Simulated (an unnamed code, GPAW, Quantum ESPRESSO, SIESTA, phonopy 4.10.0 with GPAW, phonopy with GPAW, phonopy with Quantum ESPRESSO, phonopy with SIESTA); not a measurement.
# WS2 (Tungstenite): zone-centre modes from displaced atoms, part 2 of 3

Is this structure of WS2 (Tungstenite) stable at the zone centre, and do the programs agree?

Quantum ESPRESSO 7.5; DFT LDA, plane waves, GBRV ultrasoft pseudopotentials (first level; the others are named where they enter).

So far, highest optical zone-centre mode (no LO-TO term) (cm⁻¹): step 5 (from forces to phonons, Quantum ESPRESSO LDA (own cell)) 442.

## (6) The level's own cell, GPAW LDA

A level has its own equilibrium cell, which is sought here; levels that aren't relaxed below take the first one's cell. Plane waves don't move with the atoms and converge with the cutoff; the PAW setups add fixed atomic parts.

This step: DFT LDA, scalar-relativistic, plane waves, GPAW PAW setups (GPAW 26.7.0).

Input file relax.py:

```python
import os
import numpy as np
from ase.io import read, write
from gpaw import GPAW, PW, FermiDirac
from ase.constraints import FixSymmetry
from ase.optimize import BFGS
from ase.filters import FrechetCellFilter

def calculator(label):
    return GPAW(mode=PW(650), xc='LDA', kpts={'size': (9, 9, 2), 'gamma': True}, occupations=FermiDirac(0.01),
                convergence={'forces': 1e-4, 'density': 1e-7}, maxiter=200, txt=label + '.txt')

atoms = read('POSCAR')
atoms.set_constraint(FixSymmetry(atoms, symprec=1e-3))
atoms.calc = calculator('relax')
opt = BFGS(FrechetCellFilter(atoms), trajectory='relax.traj')
if not opt.run(fmax=0.002, steps=80):
    raise RuntimeError('relaxation not converged')
print('cell', atoms.cell.cellpar().round(4), 'volume per atom', round(atoms.get_volume() / len(atoms), 4))
```

Input file POSCAR:

```
W  S 
 1.0000000000000000
     3.1281349558516216    0.0000000000000000    0.0000000000000000
    -1.5640674779258112    2.7090443382336176    0.0000000000000000
     0.0000000000000000    0.0000000000000000   12.1386189999999967
 W   S  
   2   4
Direct
  0.3333333333333332  0.6666666666666665  0.2500000000000000
  0.6666666666666665  0.3333333333333333  0.7499999999999999
  0.3333333333333332  0.6666666666666665  0.6211588000000000
  0.6666666666666665  0.3333333333333333  0.1211588000000000
  0.3333333333333332  0.6666666666666665  0.8788412000000000
  0.6666666666666665  0.3333333333333333  0.3788411999999999
```

Started as:

```sh
> mpirun -n 4 gpaw python relax.py
```

Log:

```text
[clock times left out]
Step          Energy          fmax
BFGS:    0      -49.948873        0.107826
BFGS:    1      -49.949671        0.063054
BFGS:    2      -49.950119        0.021000
BFGS:    3      -49.950126        0.018940
BFGS:    4      -49.950159        0.003391
BFGS:    5      -49.950159        0.002640
BFGS:    6      -49.950161        0.001585
cell [  3.1242   3.1242  12.1341  90.      90.     120.    ] volume per atom 17.0943
cell [  3.1242   3.1242  12.1341  90.      90.     120.    ] volume per atom 17.0943
cell [  3.1242   3.1242  12.1341  90.      90.     120.    ] volume per atom 17.0943
cell [  3.1242   3.1242  12.1341  90.      90.     120.    ] volume per atom 17.0943
```

The steps of the relaxation:

| step | energy less that of the first step (eV) | largest force (eV/Å) | volume (Å³) |
| --- | --- | --- | --- |
| 1 | 0.0000 | 0.1078 | 102.87 |
| 2 | -0.0008 | 0.0631 | 102.80 |
| 3 | -0.0012 | 0.0065 | 102.68 |
| 4 | -0.0013 | 0.0067 | 102.67 |
| 5 | -0.0013 | 0.0001 | 102.56 |
| 6 | -0.0013 | 0.0006 | 102.56 |
| 7 | -0.0013 | 0.0016 | 102.57 |

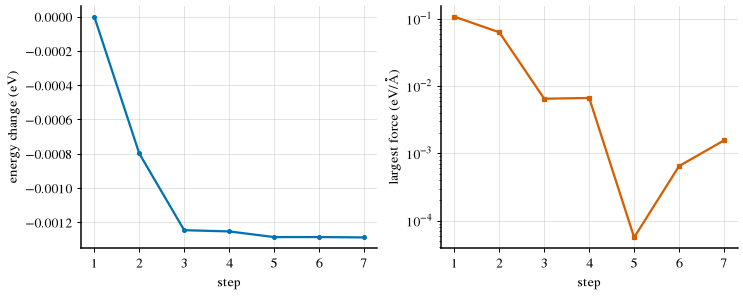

Energy and largest force along the relaxation.

| conventional cell, symmetrised | before | after | change |
| --- | --- | --- | --- |
| a (Å) | 3.128 | 3.124 | -0.1 % |
| b (Å) | 3.128 | 3.124 | -0.1 % |
| c (Å) | 12.139 | 12.134 | -0.0 % |
| volume (Å³/atom) | 17.14 | 17.09 | -0.3 % |

Final coordinates:

```
CELL_PARAMETERS angstrom
3.12416 0.00000 0.00000
-1.56208 2.70560 0.00000
0.00000 0.00000 12.13406
ATOMIC_POSITIONS crystal
W 0.33333 0.66667 0.25000
W 0.66667 0.33333 0.75000
S 0.33333 0.66667 0.62141
S 0.66667 0.33333 0.12141
S 0.33333 0.66667 0.87859
S 0.66667 0.33333 0.37859
```

Worked out from the results:

* volume per atom: 17.09 Å³

Its volume is 0.3 % below that of the first level. The cutoff is raised for this step, since the stress converges more slowly than the forces and a low one would shrink the cell.

## (7) Displaced cells, GPAW LDA (own cell)

Input file forces.py:

```python
import os
import numpy as np
from ase.io import read, write
from gpaw import GPAW, PW, FermiDirac
from glob import glob
from ase.parallel import parprint, world

def calculator(label):
    return GPAW(mode=PW(600), xc='LDA', kpts={'size': (9, 9, 2), 'gamma': True}, occupations=FermiDirac(0.01),
                convergence={'forces': 1e-4, 'density': 1e-7}, maxiter=200, txt=label + '.txt')

forces = []
for name in sorted(glob('POSCAR-*')):
    atoms = read(name, format='vasp')
    atoms.calc = calculator(name.replace('POSCAR', 'disp'))
    forces.append(atoms.get_forces())
    parprint(name, 'energy', round(atoms.get_potential_energy(), 6), 'eV  largest force', round(float(abs(forces[-1]).max()), 5), 'eV/A', flush=True)
if world.rank == 0:
    np.save('forces.npy', np.array(forces))
```

Input file POSCAR:

```
W  S 
 1.0000000000000000
     3.1241560722940482    0.0000000000000000    0.0000000000000000
    -1.5620780111470238    2.7055985384278154    0.0000000000000000
     0.0000000000000000    0.0000000000000000   12.1340632000000035
 W   S  
   2   4
Direct
  0.3333333333333334  0.6666666666666666  0.2500000000000000
  0.6666666666666667  0.3333333333333333  0.7500000000000001
  0.3333333333333334  0.6666666666666666  0.6214129000000000
  0.6666666666666667  0.3333333333333333  0.1214129000000001
  0.3333333333333334  0.6666666666666666  0.8785871000000000
  0.6666666666666667  0.3333333333333333  0.3785871000000000
```

Input file displace.py:

```python
import phonopy
from phonopy.interface.calculator import read_crystal_structure, write_supercells_with_displacements

cell, info = read_crystal_structure('POSCAR', interface_mode='vasp')
ph = phonopy.Phonopy(cell, supercell_matrix=[1, 1, 1], primitive_matrix='P')
ph.generate_displacements(distance=0.02)
write_supercells_with_displacements('vasp', ph.supercell, ph.supercells_with_displacements)
ph.save('phonopy_disp.yaml')
print(len(ph.supercells_with_displacements), 'displaced supercells of', len(ph.supercell), 'atoms')
```

Started as:

```sh
> python displace.py
> mpirun -n 4 gpaw python forces.py
```

Log:

```text
POSCAR-001 energy -49.936617 eV  largest force 0.65263 eV/A
POSCAR-002 energy -49.939498 eV  largest force 0.37403 eV/A
POSCAR-003 energy -49.939547 eV  largest force 0.36104 eV/A
```

Numbers from this step:

- net force left over, by displaced cell: 0, 1.00e-5, 1.00e-5 eV/Å

The largest force components lie between 0.36 and 0.65 eV/Å.

## (8) From forces to phonons, GPAW LDA (own cell)

Input file phonons.py:

```python
import numpy as np
import phonopy

ph = phonopy.load('phonopy_disp.yaml', produce_fc=False, is_nac=False)
f = np.load('forces.npy')
ph.forces = f - f.mean(axis=1, keepdims=True)
ph.produce_force_constants()
ph.symmetrize_force_constants()
ph.run_qpoints([[0, 0, 0]])
print('THz', np.round(ph.qpoints.frequencies[0], 3))
ph.set_irreps([0, 0, 0], degeneracy_tolerance=0.05)
ph.show_irreps()
```

Started as:

```sh
> python phonons.py
```

Log:

```text
THz [-0.     0.     0.     0.855  0.855  1.337  8.902  8.902  8.977  8.977
 10.73  10.73  10.73  10.73  12.574 12.697 13.114 13.23 ]

-------------------------------
  Irreducible representations
-------------------------------
q-point: [0. 0. 0.]
Point group: 6/mmm
Point group at q-point: 6/mmm

Original rotation matrices:

     1         2         3         4         5         6
 --------  --------  --------  --------  --------  --------
  1  0  0  -1  0  0   1 -1  0  -1  1  0   0 -1  0   0  1  0
  0  1  0   0 -1  0   1  0  0  -1  0  0   1 -1  0  -1  1  0
  0  0  1   0  0 -1   0  0  1   0  0 -1   0  0  1   0  0 -1

     7         8         9        10        11        12
 --------  --------  --------  --------  --------  --------
 -1  0  0   1  0  0  -1  1  0   1 -1  0   0  1  0   0 -1  0
  0 -1  0   0  1  0  -1  0  0   1  0  0  -1  1  0   1 -1  0
  0  0  1   0  0 -1   0  0  1   0  0 -1   0  0  1   0  0 -1

    13        14        15        16        17        18
 --------  --------  --------  --------  --------  --------
  0 -1  0   0  1  0  -1  0  0   1  0  0  -1  1  0   1 -1  0
 -1  0  0   1  0  0  -1  1  0   1 -1  0   0  1  0   0 -1  0
  0  0 -1   0  0  1   0  0 -1   0  0  1   0  0 -1   0  0  1

    19        20        21        22        23        24
 --------  --------  --------  --------  --------  --------
  0  1  0   0 -1  0   1  0  0  -1  0  0   1 -1  0  -1  1  0
  1  0  0  -1  0  0   1 -1  0  -1  1  0   0 -1  0   0  1  0
  0  0 -1   0  0  1   0  0 -1   0  0  1   0  0 -1   0  0  1

Transformation matrix:

 1.000 -0.000  0.000
 0.000  1.000  0.000
 0.000  0.000  1.000

Rotation matrices after transformation matrix:

     E         i        C6        S3        C3        S6
 --------  --------  --------  --------  --------  --------
  1  0  0  -1  0  0   1 -1  0  -1  1  0   0 -1  0   0  1  0
  0  1  0   0 -1  0   1  0  0  -1  0  0   1 -1  0  -1  1  0
  0  0  1   0  0 -1   0  0  1   0  0 -1   0  0  1   0  0 -1

    C2        sgh       C3        S6        C6        S3
 --------  --------  --------  --------  --------  --------
 -1  0  0   1  0  0  -1  1  0   1 -1  0   0  1  0   0 -1  0
  0 -1  0   0  1  0  -1  0  0   1  0  0  -1  1  0   1 -1  0
  0  0  1   0  0 -1   0  0  1   0  0 -1   0  0  1   0  0 -1

   C2''       sgv       C2'       sgd      C2''       sgv
 --------  --------  --------  --------  --------  --------
  0 -1  0   0  1  0  -1  0  0   1  0  0  -1  1  0   1 -1  0
 -1  0  0   1  0  0  -1  1  0   1 -1  0   0  1  0   0 -1  0
  0  0 -1   0  0  1   0  0 -1   0  0  1   0  0 -1   0  0  1

    C2'       sgd      C2''       sgv       C2'       sgd
 --------  --------  --------  --------  --------  --------
  0  1  0   0 -1  0   1  0  0  -1  0  0   1 -1  0  -1  1  0
  1  0  0  -1  0  0   1 -1  0  -1  1  0   0 -1  0   0  1  0
  0  0 -1   0  0  1   0  0 -1   0  0  1   0  0 -1   0  0  1

Character table:

  1 (  -0.000): Not found. Try adjusting tolerance value in IRREPS.
    ( 3,   0.0) ( 3, 180.0) ( 2,   0.0) ( 2, 180.0) ( 0,   0.0) ( 0,   0.0)
    ( 1, 180.0) ( 1,   0.0) ( 0,   0.0) ( 0,   0.0) ( 2,   0.0) ( 2, 180.0)
    ( 1, 180.0) ( 1,   0.0) ( 1, 180.0) ( 1,   0.0) ( 1, 180.0) ( 1,   0.0)
    ( 1, 180.0) ( 1,   0.0) ( 1, 180.0) ( 1,   0.0) ( 1, 180.0) ( 1,   0.0)

  4 (   0.855): E2g
    ( 2,   0.0) ( 2,   0.0) ( 1, 180.0) ( 1, 180.0) ( 1, 180.0) ( 1, 180.0)
    ( 2,   0.0) ( 2,   0.0) ( 1, 180.0) ( 1, 180.0) ( 1, 180.0) ( 1, 180.0)
    ( 0,   0.0) ( 0,   0.0) ( 0,   0.0) ( 0,   0.0) ( 0,   0.0) ( 0,   0.0)
    ( 0,   0.0) ( 0,   0.0) ( 0,   0.0) ( 0,   0.0) ( 0,   0.0) ( 0,   0.0)

  6 (   1.337): B1g
    ( 1,   0.0) ( 1,   0.0) ( 1, 180.0) ( 1, 180.0) ( 1,   0.0) ( 1,   0.0)
    ( 1, 180.0) ( 1, 180.0) ( 1,   0.0) ( 1,   0.0) ( 1, 180.0) ( 1, 180.0)
    ( 1, 180.0) ( 1, 180.0) ( 1,   0.0) ( 1,   0.0) ( 1, 180.0) ( 1, 180.0)
    ( 1,   0.0) ( 1,   0.0) ( 1, 180.0) ( 1, 180.0) ( 1,   0.0) ( 1,   0.0)

  7 (   8.902): E2u
    ( 2,   0.0) ( 2, 180.0) ( 1, 180.0) ( 1,   0.0) ( 1, 180.0) ( 1,   0.0)
    ( 2,   0.0) ( 2, 180.0) ( 1, 180.0) ( 1,   0.0) ( 1, 180.0) ( 1,   0.0)
    ( 0,   0.0) ( 0,   0.0) ( 0,   0.0) ( 0,   0.0) ( 0,   0.0) ( 0,   0.0)
    ( 0,   0.0) ( 0,   0.0) ( 0,   0.0) ( 0,   0.0) ( 0,   0.0) ( 0,   0.0)

  9 (   8.977): E1g
[...]
11 (  10.730): Not found. Try adjusting tolerance value in IRREPS.
[...]
15 (  12.574): B2u
[...]
16 (  12.697): A1g
[...]
17 (  13.114): A2u
    ( 1,   0.0) ( 1, 180.0) ( 1,   0.0) ( 1, 180.0) ( 1,   0.0) ( 1, 180.0)
    ( 1,   0.0) ( 1, 180.0) ( 1,   0.0) ( 1, 180.0) ( 1,   0.0) ( 1, 180.0)
    ( 1, 180.0) ( 1,   0.0) ( 1, 180.0) ( 1,   0.0) ( 1, 180.0) ( 1,   0.0)
    ( 1, 180.0) ( 1,   0.0) ( 1, 180.0) ( 1,   0.0) ( 1, 180.0) ( 1,   0.0)

 18 (  13.230): B1g
    ( 1,   0.0) ( 1,   0.0) ( 1, 180.0) ( 1, 180.0) ( 1,   0.0) ( 1,   0.0)
    ( 1, 180.0) ( 1, 180.0) ( 1,   0.0) ( 1,   0.0) ( 1, 180.0) ( 1, 180.0)
    ( 1, 180.0) ( 1, 180.0) ( 1,   0.0) ( 1,   0.0) ( 1, 180.0) ( 1, 180.0)
    ( 1,   0.0) ( 1,   0.0) ( 1, 180.0) ( 1, 180.0) ( 1,   0.0) ( 1,   0.0)
```

Numbers from this step:

* highest optical zone-centre mode (no LO-TO term): 441.3 cm⁻¹
* lowest optical zone-centre mode: 28.53 cm⁻¹

No LO-TO term; unit eigenvectors of the mass-weighted matrix. Modes at Γ, with each element's share of the kinetic energy:

| mode | frequency (cm⁻¹) | W % | S % |
| --- | --- | --- | --- |
| 1 | 0.0 | 74 | 26 |
| 2 | 0.0 | 74 | 26 |
| 3 | 0.0 | 74 | 26 |
| 4 | 28.5 | 74 | 26 |
| 5 | 28.5 | 74 | 26 |
| 6 | 44.6 | 75 | 25 |
| 7 | 296.9 | 0 | 100 |
| 8 | 296.9 | 0 | 100 |
| 9 | 299.4 | 0 | 100 |
| 10 | 299.4 | 0 | 100 |
| 11 | 357.9 | 26 | 74 |
| 12 | 357.9 | 26 | 74 |
| 13 | 357.9 | 25 | 75 |
| 14 | 357.9 | 25 | 75 |
| 15 | 419.4 | 0 | 100 |
| 16 | 423.5 | 0 | 100 |
| 17 | 437.4 | 26 | 74 |
| 18 | 441.3 | 25 | 75 |

The highest optical mode goes from 441.8 cm⁻¹ in the first level to 441.3 cm⁻¹, in a cell 0.3 % smaller.

## (9) The two compared: Quantum ESPRESSO LDA GBRV ultrasoft 40 (own cell) and GPAW LDA 600 (own cell)

Modes are matched by rank at each shared wavevector, so modes of unlike symmetry can be paired where their order differs.

Worked out from the results:

* root-mean-square difference: 0.46 cm⁻¹
* largest difference: 0.64 cm⁻¹

The 12 of 15 modes that differ most. Frequencies side by side:

| q (reciprocal lattice) | mode | Quantum ESPRESSO LDA GBRV ultrasoft 40 (own cell) (cm⁻¹) | GPAW LDA 600 (own cell) (cm⁻¹) |
| --- | --- | --- | --- |
| 0 0 0 | 6 | 44.94 | 44.59 |
| 0 0 0 | 7 | 297.6 | 296.9 |
| 0 0 0 | 8 | 297.6 | 296.9 |
| 0 0 0 | 9 | 300.1 | 299.4 |
| 0 0 0 | 10 | 300.1 | 299.4 |
| 0 0 0 | 11 | 358.2 | 357.9 |
| 0 0 0 | 13 | 358.2 | 357.9 |
| 0 0 0 | 14 | 358.2 | 357.9 |
| 0 0 0 | 15 | 419 | 419.4 |
| 0 0 0 | 16 | 423.1 | 423.5 |
| 0 0 0 | 17 | 438 | 437.4 |
| 0 0 0 | 18 | 441.8 | 441.3 |

The largest difference on the solved modes is 0.64 cm⁻¹, 0.14 % of the first level's highest frequency.

## (10) The level's own cell, SIESTA LDA DZP

A level has its own equilibrium cell, which is sought here; levels that aren't relaxed below take the first one's cell. Strictly confined atomic orbitals (DZP) keep the basis small; forces then carry an error of the basis and a ripple from the real-space grid.

This step: DFT LDA, numerical atomic orbitals (DZP), PseudoDojo norm-conserving pseudopotentials converted to PSML (SIESTA 5.4.2).

Input file relax.py:

```python
import os
import numpy as np
from ase.io import read, write
from ase.units import Rydberg
from ase.calculators.siesta import Siesta
from ase.calculators.siesta.parameters import Species
from ase.constraints import FixSymmetry
from ase.optimize import BFGS
from ase.filters import FrechetCellFilter

def calculator(label):
    return Siesta(label='siesta', directory=label, command='mpirun -n 4 siesta < PREFIX.fdf > PREFIX.out', xc='PW92', basis_set='DZP',
                  energy_shift=0.005 * Rydberg, mesh_cutoff=800 * Rydberg, spin='non-polarized', pseudo_path=os.path.abspath('pseudo'), symlink_pseudos=True,
                  species=[Species(symbol=e, basis_set='DZP', pseudopotential=e + '.psml') for e in ['W', 'S']],
                  fdf_arguments={'kgrid.MonkhorstPack': ['9 0 0 0.0', '0 9 0 0.0', '0 0 2 0.0'], 'SCF.DM.Tolerance': 1e-6, 'MaxSCFIterations': 200, 'SCF.MustConverge': True,
                                 'ElectronicTemperature': '0.01 eV', 'SCF.Mixer.Weight': 0.2, 'SCF.Mixer.History': 8, 'Diag.ParallelOverK': True,
                                 'Grid.CellSampling': ['0.5 0.5 0.0', '0.5 0.0 0.5', '0.0 0.5 0.5']})

atoms = read('POSCAR')
atoms.set_constraint(FixSymmetry(atoms, symprec=1e-3))
atoms.calc = calculator('relax')
opt = BFGS(FrechetCellFilter(atoms), trajectory='relax.traj')
if not opt.run(fmax=0.002, steps=80):
    raise RuntimeError('relaxation not converged')
print('cell', atoms.cell.cellpar().round(4), 'volume per atom', round(atoms.get_volume() / len(atoms), 4))
```

Input file POSCAR:

```
W  S 
 1.0000000000000000
     3.1281349558516216    0.0000000000000000    0.0000000000000000
    -1.5640674779258112    2.7090443382336176    0.0000000000000000
     0.0000000000000000    0.0000000000000000   12.1386189999999967
 W   S  
   2   4
Direct
  0.3333333333333332  0.6666666666666665  0.2500000000000000
  0.6666666666666665  0.3333333333333333  0.7499999999999999
  0.3333333333333332  0.6666666666666665  0.6211588000000000
  0.6666666666666665  0.3333333333333333  0.1211588000000000
  0.3333333333333332  0.6666666666666665  0.8788412000000000
  0.6666666666666665  0.3333333333333333  0.3788411999999999
```

Started as:

```sh
> python relax.py
```

Log:

```text
[clock times left out]
Step          Energy          fmax
BFGS:    0    -5338.833218        0.309184
BFGS:    1    -5338.838428        0.190713
BFGS:    2    -5338.841672        0.138907
[...]
BFGS:   12    -5338.854592        0.002330
BFGS:   13    -5338.854593        0.000312
cell [  3.1345   3.1345  11.8503  90.      90.     120.    ] volume per atom 16.8055
```

Relaxation path:

| step | energy less that of the first step (eV) | largest force (eV/Å) | volume (Å³) |
| --- | --- | --- | --- |
| 1 | 0.0000 | 0.3092 | 102.87 |
| 2 | -0.0052 | 0.1906 | 102.98 |
| 3 | -0.0085 | 0.0183 | 103.13 |
| 4 | -0.0088 | 0.0062 | 103.12 |
| 5 | -0.0130 | 0.0937 | 102.72 |
| 6 | -0.0168 | 0.1251 | 102.13 |
| 7 | -0.0197 | 0.0813 | 101.43 |
| 8 | -0.0207 | 0.0118 | 101.22 |
| 9 | -0.0209 | 0.0203 | 101.18 |
| 10 | -0.0210 | 0.0279 | 101.13 |
| 11 | -0.0213 | 0.0288 | 100.97 |
| 12 | -0.0214 | 0.0141 | 100.86 |
| 13 | -0.0214 | 0.0024 | 100.83 |
| 14 | -0.0214 | 0.0004 | 100.83 |

| conventional cell, symmetrised | before | after | change |
| --- | --- | --- | --- |
| a (Å) | 3.128 | 3.135 | +0.2 % |
| b (Å) | 3.128 | 3.135 | +0.2 % |
| c (Å) | 12.139 | 11.850 | -2.4 % |
| volume (Å³/atom) | 17.14 | 16.81 | -2.0 % |

The atoms that moved most (Å, as changes of fractional coordinates times the final cell):

| atom | dx | dy | dz | length |
| --- | --- | --- | --- | --- |
| S6 | 0.000 | 0.000 | 0.046 | 0.046 |
| S3 | 0.000 | 0.000 | -0.046 | 0.046 |
| S5 | 0.000 | 0.000 | 0.046 | 0.046 |
| S4 | 0.000 | 0.000 | -0.046 | 0.046 |

Final coordinates:

```
W S
1.0
     3.13452    0.00000    0.00000
    -1.56726    2.71457    0.00000
     0.00000    0.00000   11.85032
W S
2 4
Direct
  0.33333 0.66667 0.25000
  0.66667 0.33333 0.75000
  0.33333 0.66667 0.61725
  0.66667 0.33333 0.11725
  0.33333 0.66667 0.88275
  0.66667 0.33333 0.38275
```

Numbers from this step:

| Property | Result |
| --- | --- |
| volume per atom | 16.81 Å³ |

Its volume is 2.0 % below that of the first level.

## (11) Displaced cells, SIESTA LDA DZP (own cell)

Input file forces.py:

```python
import os
import numpy as np
from ase.io import read, write
from ase.units import Rydberg
from ase.calculators.siesta import Siesta
from ase.calculators.siesta.parameters import Species
from glob import glob

def calculator(label):
    return Siesta(label='siesta', directory=label, command='mpirun -n 4 siesta < PREFIX.fdf > PREFIX.out', xc='PW92', basis_set='DZP',
                  energy_shift=0.005 * Rydberg, mesh_cutoff=800 * Rydberg, spin='non-polarized', pseudo_path=os.path.abspath('pseudo'), symlink_pseudos=True,
                  species=[Species(symbol=e, basis_set='DZP', pseudopotential=e + '.psml') for e in ['W', 'S']],
                  fdf_arguments={'kgrid.MonkhorstPack': ['9 0 0 0.0', '0 9 0 0.0', '0 0 2 0.0'], 'SCF.DM.Tolerance': 1e-6, 'MaxSCFIterations': 200, 'SCF.MustConverge': True,
                                 'ElectronicTemperature': '0.01 eV', 'SCF.Mixer.Weight': 0.2, 'SCF.Mixer.History': 8, 'Diag.ParallelOverK': True,
                                 'Grid.CellSampling': ['0.5 0.5 0.0', '0.5 0.0 0.5', '0.0 0.5 0.5']})

forces = []
for name in sorted(glob('POSCAR-*')):
    atoms = read(name, format='vasp')
    atoms.calc = calculator(name.replace('POSCAR', 'disp'))
    forces.append(atoms.get_forces())
    print(name, 'energy', round(atoms.get_potential_energy(), 6), 'eV  largest force', round(float(abs(forces[-1]).max()), 5), 'eV/A', flush=True)
np.save('forces.npy', np.array(forces))
```

Input file POSCAR:

```
W  S 
 1.0000000000000000
     3.1345164898493247    0.0000000000000000    0.0000000000000000
    -1.5672582199246621    2.7145709232244997    0.0000000000000000
     0.0000000000000000    0.0000000000000000   11.8503149999999984
 W   S  
   2   4
Direct
  0.3333333333333333  0.6666666666666666  0.2500000000000000
  0.6666666666666666  0.3333333333333333  0.7500000000000001
  0.3333333333333333  0.6666666666666666  0.6172503000000000
  0.6666666666666666  0.3333333333333333  0.1172503000000000
  0.3333333333333333  0.6666666666666666  0.8827497000000000
  0.6666666666666666  0.3333333333333333  0.3827497000000001
```

displace.py is that of step 7.

Started as:

```sh
> python displace.py
> python forces.py
```

Log:

```text
POSCAR-001 energy -5338.848008 eV  largest force 0.65099 eV/A
POSCAR-002 energy -5338.850786 eV  largest force 0.38095 eV/A
POSCAR-003 energy -5338.850911 eV  largest force 0.36346 eV/A
```

Worked out from the results:

```
net force left over, by displaced cell : 8.40e-4, 3.10e-4, 3.40e-4 eV/Å
```

The largest force components lie between 0.36 and 0.65 eV/Å.

(Part 2 of 3 ends here.)

[Host names and launcher messages were left out of these logs when they were recorded.]

[Logs are printed without paths, hosts, clocks, repeated set-up lines and the standing remarks that a program may print on its own settings, such as how far it seeks lower states.]

[Hosts, paths, dates, database ids (printed as entryN), source tags and the programs' standing remarks are cut or masked in the printed files.]
